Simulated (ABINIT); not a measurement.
# MgO: dielectric calculation (part 1 of 2)

- system: MgO (P-6m2, 2 atoms in the cell)
- method: Kohn-Sham DFT of a periodic cell, PBE, PseudoDojo NC SR PBE v0.4.1 standard, no spin polarisation (ABINIT 10.8.3)

The structure derives from a Materials Project entry.

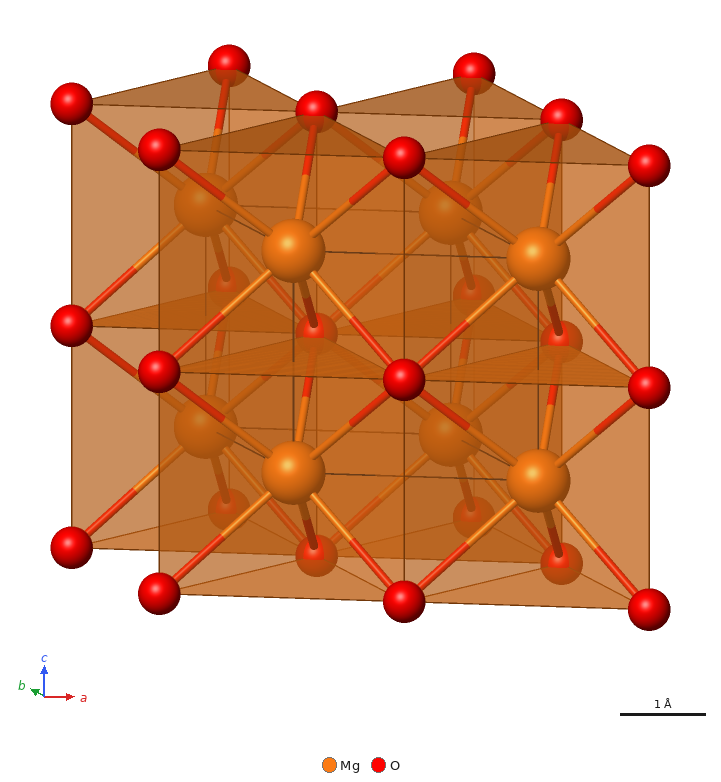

**Figure 1.** The input geometry (polyhedral view of the cell of the calculation, seen slightly off an axis; polyhedra are completed across the faces of the cell). An atom can appear more than once, as a periodic image.

### The input
```
# Datasets
ndtset 3

# Pseudopotentials
pp_dirpath "./"
pseudos "Mg.upf, O.upf"

# Structure
acell 3*1.0
rprim
     5.5520548559     0.0000000000     0.0000000000
    -2.7760274279     4.8082205484     0.0000000000
     0.0000000000     0.0000000000     5.0638613016
ntypat 2
znucl 12 8
natom 2
typat 1 2
xred
            0.0            0.0            0.0
            1/3            2/3            1/2

# Plane-wave basis
ecut 40.0

# k points
ngkpt 8 8 8
nshiftk 1
shiftk 0.0 0.0 0.5

# Exchange and correlation
ixc 11

# Bands and occupations
nband 8
occopt 1

# SCF cycle
nstep 80
diemac 6.0

# Output
prteig 0
prtebands 0
prtwf 0
prtden 0
prtpot 0

# Dataset 1: ground state
kptopt1 1
tolvrs1 1.0e-15
prtwf1 1

# Dataset 2: derivatives of the wave functions by k
iscf2 -3
rfelfd2 2
rfdir2 1 1 1
getwfk2 1
kptopt2 2
nqpt2 1
qpt2 0.0 0.0 0.0
tolwfr2 1.0e-18
prtwf2 1

# Dataset 3: response at q = 0 to electric field
rfelfd3 3
rfdir3 1 1 1
getwfk3 1
getddk3 2
kptopt3 2
nqpt3 1
qpt3 0.0 0.0 0.0
tolvrs3 1.0e-10
```

### File mrgddb.in
```
merged_DDB
MgO
2
runo_DS1_DDB
runo_DS3_DDB
```

### File anaddb.abi
```
ddb_filepath "merged_DDB"
output_file "anaddb.abo"
outdata_prefix "ana"
asr 1
chneut 1
dipdip 1
dieflag 2
enunit 0
```

Hardware: 4 threads of Arm Neoverse V2, 24 GiB of memory available, shared host.

Command:
```bash
mpirun --bind-to none -np 4 abinit run.abi > log 2>&1
mrgddb < mrgddb.in > mrgddb.log 2>&1
anaddb anaddb.abi > anaddb.log 2>&1
```

### Log
```
.Version 10.8.3 of ABINIT
 DATASET    1 : space group P-6 m 2 (#187); Bravais hP (primitive hexag.)
================================================================================
 Values of the parameters that define the memory need for DATASET  1.
     intxc =       0    ionmov =       0      iscf =       7    lmnmax =       5
     lnmax =       5     mgfft =      32  mpssoang =       3    mqgrid =    3001
     natom =       2  nloc_mem =       1    nspden =       1   nspinor =       1
    nsppol =       1      nsym =      12    n1xccc =    2501    ntypat =       2
    occopt =       1   xclevel =       2
       mpw =        1647          nfft =       30720          nkpt =          40
================================================================================
================================================================================

 DATASET    2 : space group P-6 m 2 (#187); Bravais hP (primitive hexag.)
================================================================================
 Values of the parameters that define the memory need for DATASET  2 (RF).
     intxc =       0      iscf =      -3    lmnmax =       5     lnmax =       5
     mgfft =      32  mpssoang =       3    mqgrid =    3001     natom =       2
  nloc_mem =       1    nspden =       1   nspinor =       1    nsppol =       1
      nsym =      12    n1xccc =    2501    ntypat =       2    occopt =       1
   xclevel =       2
      nfft =       30720          nkpt =         256
================================================================================
================================================================================

 DATASET    3 : space group P-6 m 2 (#187); Bravais hP (primitive hexag.)
================================================================================
 Values of the parameters that define the memory need for DATASET  3 (RF).
     intxc =       0      iscf =       7    lmnmax =       5     lnmax =       5
     mgfft =      32  mpssoang =       3    mqgrid =    3001     natom =       2
  nloc_mem =       1    nspden =       1   nspinor =       1    nsppol =       1
      nsym =      12    n1xccc =    2501    ntypat =       2    occopt =       1
   xclevel =       2
      nfft =       30720          nkpt =         256
================================================================================
================================================================================

--------------------------------------------------------------------------------
------------- Echo of variables that govern the present computation ------------
--------------------------------------------------------------------------------
 -outvars: echo values of preprocessed input variables --------
            acell      1.0000000000E+00  1.0000000000E+00  1.0000000000E+00 Bohr
              amu      2.43050000E+01  1.59994000E+01
           diemac      6.00000000E+00
             ecut      4.00000000E+01 Hartree
           getddk1          0
           getddk2          0
           getddk3          2
           getwfk1          0
           getwfk2          1
           getwfk3          1
             iscf1          7
             iscf2         -3
             iscf3          7
              ixc          11
           jdtset        1    2    3
                       outvar_i_n : Printing only first  50 k-points.
           kptopt1          1
           kptopt2          2
           kptopt3          2
         kptrlatt        8    0    0      0    8    0      0    0    8
          kptrlen      4.05108904E+01
            natom           2
            nband1          8
            nband2          8
            nband3          8
           ndtset           3
            ngfft          32      32      30
             nkpt1         40
             nkpt2        256
             nkpt3        256
             nqpt1          0
             nqpt2          1
             nqpt3          1
            nstep          80
             nsym          12
           ntypat           2
        optdriver1          0
        optdriver2          1
        optdriver3          1
           prtden           0
        prtebands           0
           prteig           0
            prtwf1          1
            prtwf2          1
            prtwf3          0
           rfelfd1          0
           rfelfd2          2
           rfelfd3          3
            rprim      5.5520548559E+00  0.0000000000E+00  0.0000000000E+00
                      -2.7760274279E+00  4.8082205484E+00  0.0000000000E+00
                       0.0000000000E+00  0.0000000000E+00  5.0638613016E+00
           shiftk      0.00000000E+00  0.00000000E+00  5.00000000E-01
          spgroup         187
           tolvrs1     1.00000000E-15
           tolvrs2     0.00000000E+00
           tolvrs3     1.00000000E-10
           tolwfr1     0.00000000E+00
           tolwfr2     1.00000000E-18
           tolwfr3     0.00000000E+00
            typat      1  2
                       outvars : Printing only first  50 k-points.
           xangst      0.0000000000E+00  0.0000000000E+00  0.0000000000E+00
                       1.7639024354E-11  1.6962671583E+00  1.3398399991E+00
            xcart      0.0000000000E+00  0.0000000000E+00  0.0000000000E+00
                       3.3332925157E-11  3.2054803656E+00  2.5319306508E+00
             xred      0.0000000000E+00  0.0000000000E+00  0.0000000000E+00
                       3.3333333333E-01  6.6666666667E-01  5.0000000000E-01
            znucl       12.00000    8.00000

================================================================================

 chkinp: Checking input parameters for consistency, jdtset=   1.

 chkinp: Checking input parameters for consistency, jdtset=   2.

 chkinp: Checking input parameters for consistency, jdtset=   3.

================================================================================
== DATASET  1 ==================================================================

--- !DatasetInfo
iteration_state: {dtset: 1, }
dimensions: {natom: 2, nkpt: 40, mband: 8, nsppol: 1, nspinor: 1, nspden: 1, mpw: 1647, }
cutoff_energies: {ecut:  40.0, pawecutdg:  -1.0, }
electrons: {nelect:   1.60000000E+01, charge:   0.00000000E+00, occopt:   1.00000000E+00, tsmear:   1.00000000E-02, }
meta: {optdriver: 0, ionmov: 0, optcell: 0, iscf: 7, paral_kgb: 0, }
...

 Exchange-correlation functional for the present dataset will be:
  GGA: Perdew-Burke-Ernzerhof functional - ixc=11
  J.P.Perdew, K.Burke, M.Ernzerhof, PRL 77, 3865 (1996)

 Real(R)+Recip(G) space primitive vectors, cartesian coordinates (Bohr,Bohr^-1):
 R(1)=  5.5520549  0.0000000  0.0000000  G(1)=  0.1801135  0.1039886  0.0000000
 R(2)= -2.7760274  4.8082205  0.0000000  G(2)=  0.0000000  0.2079771  0.0000000
 R(3)=  0.0000000  0.0000000  5.0638613  G(3)=  0.0000000  0.0000000  0.1974778
 Unit cell volume ucvol=  1.3518233E+02 bohr^3
 Angles (23,13,12)=  9.00000000E+01  9.00000000E+01  1.20000000E+02 degrees

 getcut: wavevector=  0.0000  0.0000  0.0000  ngfft=  32  32  30
         ecut(hartree)=     40.000   => boxcut(ratio)=   2.02442

--- Pseudopotential description ------------------------------------------------
- pspini: atom type   1  psp file is ./Mg.upf
  12.00000  10.00000  171031                  znucl, zion, pspdat
12 -101130 1 -1 1510                          pspcod,pspxc,lmax,lloc,mmax
     nproj     2     2     0

- pspini: atom type   2  psp file is ./O.upf
   8.00000   6.00000  171031                  znucl, zion, pspdat
12 -101130 2 -1 936                           pspcod,pspxc,lmax,lloc,mmax
     nproj     2     2     1

   2.46790215E+02                                ecore*ucvol(ha*bohr**3)
--------------------------------------------------------------------------------

================================================================================

--- !BeginCycle
iteration_state: {dtset: 1, }
solver: {iscf: 7, nstep: 80, nline: 4, wfoptalg: 0, }
tolerances: {tolvrs: 1.00E-15, }
...

     iter   Etot(hartree)      deltaE(h)  residm     vres2
 ETOT  1  -75.900679548817    -7.590E+01 2.206E-01 3.276E+02
 ETOT  2  -75.923228238027    -2.255E-02 1.408E-04 3.112E+02
 ETOT  3  -76.023958919910    -1.007E-01 1.818E-03 9.213E+00
 ETOT  4  -76.026413427349    -2.455E-03 2.173E-05 3.740E-02
 ETOT  5  -76.026421187496    -7.760E-06 2.617E-07 2.373E-03
 ETOT  6  -76.026421756530    -5.690E-07 2.835E-08 7.036E-05
 ETOT  7  -76.026421770374    -1.384E-08 4.643E-10 1.229E-06
 ETOT  8  -76.026421770459    -8.532E-11 1.648E-11 1.144E-07
 ETOT  9  -76.026421770486    -2.660E-11 2.350E-13 5.378E-10
 ETOT 10  -76.026421770487    -7.958E-13 7.576E-15 7.024E-12
 ETOT 11  -76.026421770486     2.274E-13 1.469E-16 4.532E-14
 ETOT 12  -76.026421770486     5.116E-13 9.729E-18 1.028E-15
 ETOT 13  -76.026421770486    -4.263E-13 2.074E-19 1.416E-16

 At SCF step   13       vres2   =  1.42E-16 < tolvrs=  1.00E-15 =>converged.

 Cartesian components of stress tensor (hartree/bohr^3)
  sigma(1 1)=  1.49535282E-05  sigma(3 2)=  0.00000000E+00
  sigma(2 2)=  1.49535283E-05  sigma(3 1)=  0.00000000E+00
  sigma(3 3)=  1.38285786E-05  sigma(2 1)= -1.40590065E-13

--- !ResultsGS
iteration_state: {dtset: 1, }
comment   : Summary of ground state results
lattice_vectors:
- [  5.5520549,   0.0000000,   0.0000000, ]
- [ -2.7760274,   4.8082205,   0.0000000, ]
- [  0.0000000,   0.0000000,   5.0638613, ]
lattice_lengths: [   5.55205,    5.55205,    5.06386, ]
lattice_angles: [ 90.000,  90.000, 120.000, ] # degrees, (23, 13, 12)
lattice_volume:   1.3518233E+02
convergence: {deltae: -4.263E-13, res2:  1.416E-16, residm:  2.074E-19, diffor: null, }
etotal    :  -7.60264218E+01
entropy   :   0.00000000E+00
fermie    :   1.70119539E-01
cartesian_stress_tensor: # hartree/bohr^3
- [  1.49535282E-05,  -1.40590065E-13,   0.00000000E+00, ]
- [ -1.40590065E-13,   1.49535283E-05,   0.00000000E+00, ]
- [  0.00000000E+00,   0.00000000E+00,   1.38285786E-05, ]
pressure_GPa:  -4.2892E-01
xred      :
- [  0.0000E+00,   0.0000E+00,   0.0000E+00, Mg]
- [  3.3333E-01,   6.6667E-01,   5.0000E-01,  O]
cartesian_forces: # hartree/bohr
- [ -1.24276571E-26,   7.17511116E-27,  -0.00000000E+00, ]
- [  1.24276571E-26,  -7.17511116E-27,  -0.00000000E+00, ]
force_length_stats: {min:   1.43502223E-26, max:   1.43502223E-26, mean:   1.43502223E-26, }
...

 Integrated electronic density in atomic spheres:
 ------------------------------------------------
 Atom  Sphere_radius  Integrated_density
    1        2.00000          8.35589843
    2        2.00000          6.25085059
================================================================================

 ----iterations are completed or convergence reached----

 Mean square residual over all n,k,spin=   16.719E-22; max=  20.738E-20
 reduced coordinates (array xred) for    2 atoms
       0.000000000000      0.000000000000      0.000000000000
       0.333333333333      0.666666666667      0.500000000000
 rms dE/dt=  7.9596E-26; max dE/dt=  1.3786E-25; dE/dt below (all hartree)
    1       0.000000000000     -0.000000000000      0.000000000000
    2      -0.000000000000      0.000000000000      0.000000000000

 cartesian coordinates (angstrom) at end:
    1      0.00000000000000     0.00000000000000     0.00000000000000
    2      0.00000000001764     1.69626715832177     1.33983999908120

 cartesian forces (hartree/bohr) at end:
    1     -0.00000000000000     0.00000000000000    -0.00000000000000
    2      0.00000000000000    -0.00000000000000    -0.00000000000000
 frms,max,avg= 8.2851047E-27 1.2427657E-26   0.000E+00  0.000E+00  0.000E+00 h/b

 cartesian forces (eV/Angstrom) at end:
    1     -0.00000000000000     0.00000000000000    -0.00000000000000
    2      0.00000000000000    -0.00000000000000    -0.00000000000000
 frms,max,avg= 4.2603721E-25 6.3905582E-25   0.000E+00  0.000E+00  0.000E+00 e/A
 length scales=  1.000000000000  1.000000000000  1.000000000000 bohr
              =  0.529177210544  0.529177210544  0.529177210544 angstroms
 Fermi (or HOMO) energy (hartree) =   0.17012   Average Vxc (hartree)=  -0.40557
 Eigenvalues (hartree) for nkpt=  40  k points:
 kpt#   1, nband=  8, wtk=  0.00391, kpt=  0.0000  0.0000  0.0625 (reduced coord)
  -2.52355   -1.30204   -1.30204   -1.29985   -0.46259    0.14770    0.15311    0.15311
 prteigrs : prtvol=0 or 1, do not print more k-points.

--- !EnergyTerms
iteration_state     : {dtset: 1, }
comment             : Components of total free energy in Hartree
kinetic             :  4.52003935591877E+01
hartree             :  2.15690412254948E+01
xc                  : -1.22155728353274E+01
Ewald energy        : -4.60386634106507E+01
psp_core            :  1.82560999809493E+00
local_psp           : -6.57066576713934E+01
non_local_psp       : -2.06605726358922E+01
total_energy        : -7.60264217704863E+01
total_energy_eV     : -2.06878432769656E+03
band_energy         : -1.31406632864534E+01
...

 Cartesian components of stress tensor (hartree/bohr^3)
  sigma(1 1)=  1.49535282E-05  sigma(3 2)=  0.00000000E+00
  sigma(2 2)=  1.49535283E-05  sigma(3 1)=  0.00000000E+00
  sigma(3 3)=  1.38285786E-05  sigma(2 1)= -1.40590065E-13

-Cartesian components of stress tensor (GPa)         [Pressure= -4.2892E-01 GPa]
- sigma(1 1)=  4.39947990E-01  sigma(3 2)=  0.00000000E+00
- sigma(2 2)=  4.39947992E-01  sigma(3 1)=  0.00000000E+00
- sigma(3 3)=  4.06850830E-01  sigma(2 1)= -4.13630253E-09

================================================================================
== DATASET  2 ==================================================================

--- !DatasetInfo
iteration_state: {dtset: 2, }
dimensions: {natom: 2, nkpt: 256, mband: 8, nsppol: 1, nspinor: 1, nspden: 1, mpw: 1647, }
cutoff_energies: {ecut:  40.0, pawecutdg:  -1.0, }
electrons: {nelect:   1.60000000E+01, charge:   0.00000000E+00, occopt:   1.00000000E+00, tsmear:   1.00000000E-02, }
meta: {optdriver: 1, rfelfd: 2, }
...

 mkfilename : getwfk/=0, take file _WFK from output of DATASET   1.
```
